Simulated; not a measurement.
# Br_N (+2) in a 72-atom cell of AlN (P6_3mc), part 2 of 2

One charge state (+2) of a substitutional impurity in AlN (P6_3mc), run in a cell of 72 host atoms with 1 N taken out and 1 Br put in.

Plane-wave PAW DFT, r2SCAN; relaxation and single points of a defect supercell at fixed charge in a uniform background.

So far: The structure; Relaxing the atoms, r2SCAN.

## (3) Single point

Level of this step: plane-wave PAW DFT, r2SCAN; single point of a charged defect supercell on the structure relaxed with r2SCAN; PAW set soft_1.

The relaxed structure is kept and the sampling changed to a 2×2×2 shifted mesh. This run also reports how far each state near the gap is spread.

The sampling is now a 2×2×2 shifted mesh.

qp2.point/input.yaml reads:

```yaml
crystal:
  checkpoint: "../qp2.relax.run"
  host: checkpoint
total_charge: 2
basis:
  ecutwfc: 500
  xc_grid: 2
hamiltonian:
  xc: r2scan
  pseudopotentials: { kind: paw, paw: { folder: soft_1 } }
kpoints:
  mp_grid: { grid: [2, 2, 2], shift: [0.5, 0.5, 0.5] }
scf:
  occupations: { method: fermi_dirac, width: 0.01 }
  max_iter: 80
output:
  forces: true
  eigenvalues: true
  charged_corrections:
    epsilon: [4.49, 4.49, 4.72]
    static_epsilon: [8.15, 8.15, 9.65]
    defect_position: [0.555556, 0.444444, 0.440398]
  eigenstates: { localisation: true }
  populations: true
  band_densities: [{ bands: [v1, v1] }, { bands: [c1, c1] }]
  write_density: true
  write_potential: true
  volumetric_format: npy
  elf: true
checkpoint:
  read: "../qp2.relax.run"
  write: "../qp2.point.run"
  compress: false
  write_wavefunctions: false
  write_every: 100000
```

Command:

```
dft run input.yaml --threads 4 --pin off --max-ram 7536MiB --backend cpu --events-out ev --progress --plain --runs-dir out
```

Numbers of over 12 decimals in the logs are rounded to 6 here.

The log of the run:

```text
[...]
crystal.checkpoint: the structure is that of <dir>, a `relax` run, at its step 10: its result, under r2scan at a charge of 2 e; 72 atoms read, 0 with a starting moment; crystal.structure_sha256 for this input is
[...]
Crystal: 72 atoms, lattice volume = 748.907 Å³
Basis set: ecut = 500 eV, 18913 PW (Γ), exchange–correlation on 144×144×150 points (8 copies of the dense FFT grid, shifted against one another)
Bands: 216, of which v1, the nominal top of the filled ones, is band 144 counted from 1 (143 counted from 0)
Symmetry: 1 space group operations
[...]
k-points: 4 of 8 (time reversal used)
[...]
SCF iter   6: F=-35847.500475 eV  HF=-35847.500475 eV  |F-HF|=1.11e-8  |Δ(HF+E_count)|=   2.96e-7  Δρ=2.76e-6  dr2=3.93e-8  dr2_τ=4.36e-9  ethr=3.47e-11  ⟨swp⟩=10.5  Hψ=6109  notcnv=0
SCF 1 converged in 6 iterations: F = -35847.500475 eV  dr2 = 3.93e-8
[...]
SCF converged after 6 iterations
Free energy (F): -35847.500475 eV
[...]
Internal energy: -35847.500475 eV  (E = F + TS)
E sigma→0 (E₀):  -35847.500475 eV
Fermi energy:    9.676935 eV
[...]
--- Forces (eV/Å), atoms counted from 1 ---
  atom   1  Al     0.02079438    -0.02619347    -0.01615806
  atom   2  Al    -0.02281949     0.01031458    -0.01931127
  atom   3  N      0.06729838    -0.02654511     0.05015804
  [... 22 atoms left out ...]
  atom  26  Al    -0.03262090     0.00448941    -0.01493103
  atom  27  N      0.03864730    -0.01980778     0.01917743
  [... 5 atoms left out ...]
  atom  33  Al     0.03414750    -0.01947396    -0.00996665
  atom  34  Al    -0.02686061     0.01871372    -0.04232318
  atom  35  Br    -0.00612759     0.00525012    -0.02548749
  [... 7 atoms left out ...]
  atom  43  N      0.02989707    -0.04493608     0.03234047
  [... 14 atoms left out ...]
  atom  58  Al    -0.02015642     0.02711701    -0.01512495
  atom  59  N      0.03721719    -0.02282789     0.02149340
  [... 7 atoms left out ...]
  atom  67  N      0.05695992    -0.04509892     0.05085561
  [... 5 atoms left out ...]
  max |Σ_I F_I| component: 1.29e-2 eV/Å
[...]
F Makov-Payne    = n/a  (the rows are of the electrons' constant alone; dft place-levels tells what screens the charge)
[...]
--- Band table (eV) ---
[...]
[... further k-points left out ...]
--- Löwdin populations: 72 sites ---
  site symbol       q [e]
     0     Al      1.8390
     1     Al      1.8345
     2      N      6.0599
  [... 22 atoms left out ...]
    25     Al      1.9297
    26      N      6.0603
  [... 5 atoms left out ...]
    32     Al      1.9205
    33     Al      1.9300
    34     Br      6.7339
  [... 7 atoms left out ...]
    42      N      6.0600
  [... 14 atoms left out ...]
    57     Al      1.9297
    58      N      6.0603
  [... 7 atoms left out ...]
    66      N      6.0599
  [... 5 atoms left out ...]
  spilling = 0.008426 (of n_electrons = 288.000000)
--- Band densities, each state counted as filled ---
  window                                       electrons  max residual (eV)  cut levels
  bands: [v1, v1]                               2.000000             3.3e-9           0
  bands: [c1, c1]                               2.000000             7.9e-5           0
```

Wall time 78 s (4 threads of Arm Neoverse V2, shared host); peak memory 3.9 GiB.

In the SCF lines HF is the Harris–Foulkes energy and dr2 the Hartree energy of the density residual, in eV; the loop may stop once dr2 is under the threshold and the program's other checks hold. Hψ counts applications of the Hamiltonian.

Under r2SCAN at a 2×2×2 shifted mesh the largest force component on this structure is 0.07 eV/Å.

From eigenstates.tsv, first k-point; energies on the run's zero. The participation number counts the atoms that a state is spread over, of 72; bands count from 0.

| spin | band | energy (eV) | occupation | participation | largest share on | share |
| --- | --- | --- | --- | --- | --- | --- |
| both | 138 | 6.575 | 2.00 | 38.1 | N36 | 0.05 |
| both | 139 | 6.598 | 2.00 | 36.3 | N7 | 0.06 |
| both | 140 | 6.757 | 2.00 | 37.9 | N60 | 0.05 |
| both | 141 | 6.776 | 2.00 | 39.0 | N20 | 0.05 |
| both | 142 | 6.825 | 2.00 | 36.2 | N12 | 0.04 |
| both | 143 | 6.925 | 2.00 | 41.1 | N51 | 0.04 |
| both | 144 | 12.547 | 0.00 | 28.9 | Al26 | 0.08 |
| both | 145 | 12.816 | 0.00 | 32.5 | Al34 | 0.10 |
| both | 146 | 12.956 | 0.00 | 35.9 | Al58 | 0.08 |
| both | 147 | 13.088 | 0.00 | 55.8 | Br35 | 0.04 |
| both | 148 | 13.187 | 0.00 | 60.8 | Br35 | 0.04 |

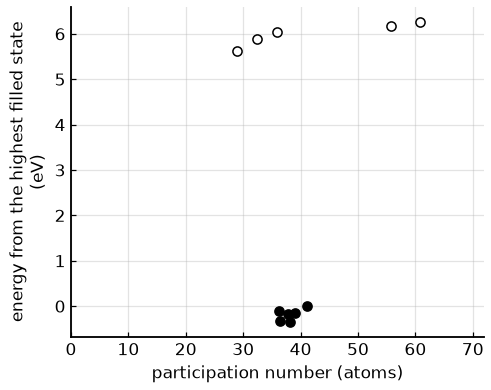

States next to the filling edge at the first k-point: energy against spread. Filled marks are occupied, open marks empty.

Under r2SCAN at the first k-point of a 2×2×2 shifted mesh, the highest filled state is spread over 41 of 72 atoms, and the lowest empty one, 5.62 eV above it, is spread over 29 of 72 atoms.

Valence electrons by atom (Löwdin), nearest atoms first, with the excess over far atoms of the same element, which can also hold differences between inequivalent host sites (the log counts sites from 0):

| atom | distance from the centre (Å) | electrons | excess |
| --- | --- | --- | --- |
| Br35 | 0.13 | 6.734 | - |
| Al58 | 2.28 | 1.930 | 0.081 |
| Al26 | 2.28 | 1.930 | 0.081 |
| Al34 | 2.29 | 1.930 | 0.081 |
| Al33 | 2.62 | 1.920 | 0.071 |
| N59 | 3.12 | 6.060 | 0.003 |
| N27 | 3.12 | 6.060 | 0.003 |
| N67 | 3.13 | 6.060 | 0.002 |

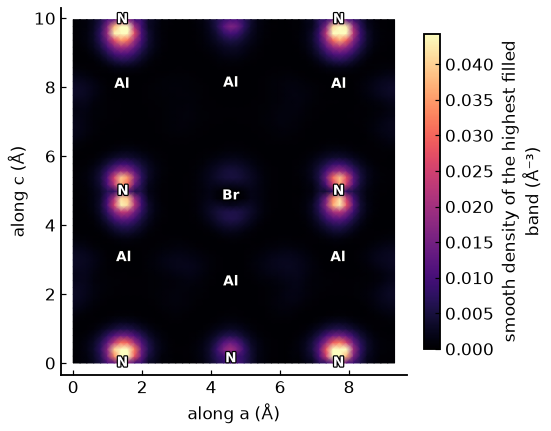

Smooth density of the highest filled band in the ac plane at fractional y = 0.444, through the centre, with atoms of Al and N and Br within 0.45 Å of it.

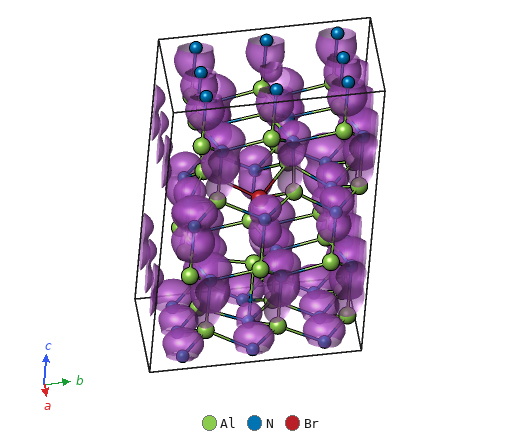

Surface of smooth density of the highest filled band = 0.0051 Å⁻³, which holds about 70 % of the integral of its size.

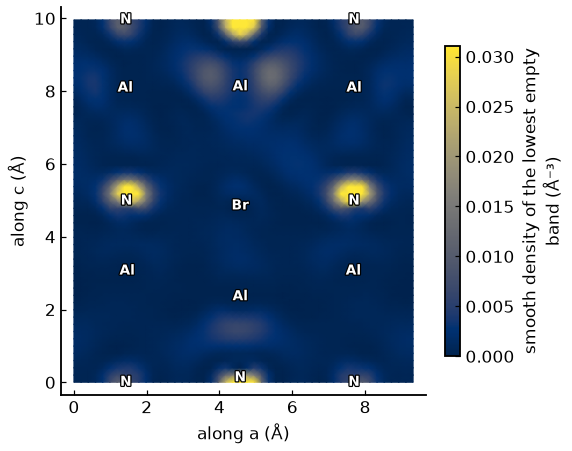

Smooth density of the lowest empty band in the ac plane at fractional y = 0.444, through the centre, with atoms of Al and N and Br within 0.45 Å of it.

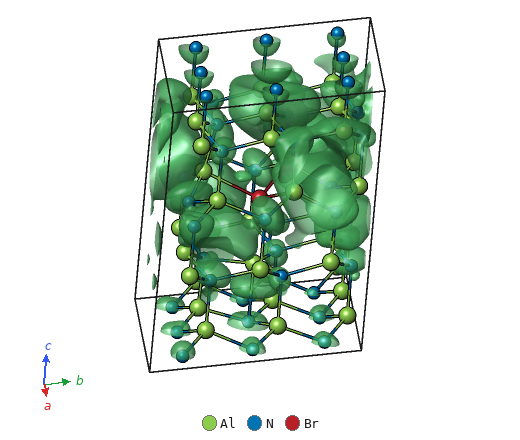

Surface of smooth density of the lowest empty band = 0.0033 Å⁻³, which holds about 70 % of the integral of its size.

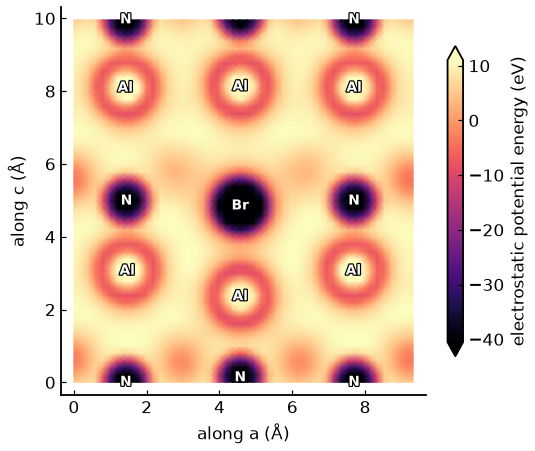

Electrostatic potential energy in the ac plane at fractional y = 0.444, through the centre, with atoms of Al and N and Br within 0.45 Å of it. With pseudopotentials it is smooth inside the atoms' cores, unlike the true potential.

From the caveats of place-levels on the r2SCAN run of this state at a 2×2×2 shifted mesh, each cut to its opening words:

- charge +2: it parts from the run at its places by a charge that spreads by about 2.5 Å along one vector (1.4 Å or more is wide), by its potential at epsilon [4.49, 4.49, [...]
- charge +2: the far atoms show a dipole or second moment of the defect's charge, for which the correction takes or leaves out 0.07 eV: further moments aren't read, and the [...]
- charge +2: its displacements don't fall off away from the defect: farther atoms stand 0.025 Å off the host's places

## (4) Outcome

```
charge                                                                 : +2
total moment                                                           : none, the run has no spin polarisation
energy gained in the first finished relaxation of this state as set up : 15.01 eV, from the randomly displaced start
largest displacement from the ideal sites                              : 0.72 Å
neighbours of Br35                                                     : Al 2.33, Al 2.33, Al 2.33, Al 2.49, N 3.05, N 3.05, N 3.05 Å
move of Br35 off its site                                              : 0.13 Å
highest filled state at the first k-point                              : spread over 41 of 72 atoms
lowest empty state at the first k-point                                : 5.62 eV above it, spread over 29 of 72 atoms
```

At charge +2 the cell relaxes by 15.01 eV from its start (a figure that depends in part on that start) in its first finished relaxation; after the last one (r2SCAN) atoms stand up to 0.72 Å from the ideal sites; at the first k-point the highest filled state is spread over 41 of 72 atoms and the lowest empty one lies 5.62 eV above it. place-levels (r2SCAN) holds charge +2 at 0 μB, and puts (+2/+1) at 4.68 eV (no change of the lowest state) above the valence top, with a gap of 4.88 eV. The energy fell by 15.008 eV from the randomly displaced start; against the sites as typed, Al33 ends farthest off, by 0.72 Å, once the mean shift is taken out. Against a neutral run at the same places, place-levels reads the difference in charge as wide (2.50 Å where it is widest against the cell, wide from 1.40 Å); the carrier so read can be that of either run. Limits: r2SCAN makes the gap too small and tends to spread out bound carriers.

[Logs are printed without paths, hosts, clocks, repeated set-up lines and the standing remarks that a program may print on its own settings, such as how far it seeks lower states.]

[Hosts, paths, dates, database ids (printed as entryN), source tags and the programs' standing remarks are cut or masked in the printed files.]

[A defect's name tells the site on which it was built; relaxed atoms can leave that site.]

[For some hosts the program warned that the k-mesh of the response run may be too coarse for force constants and the static dielectric constant; such warnings are not shown here.]
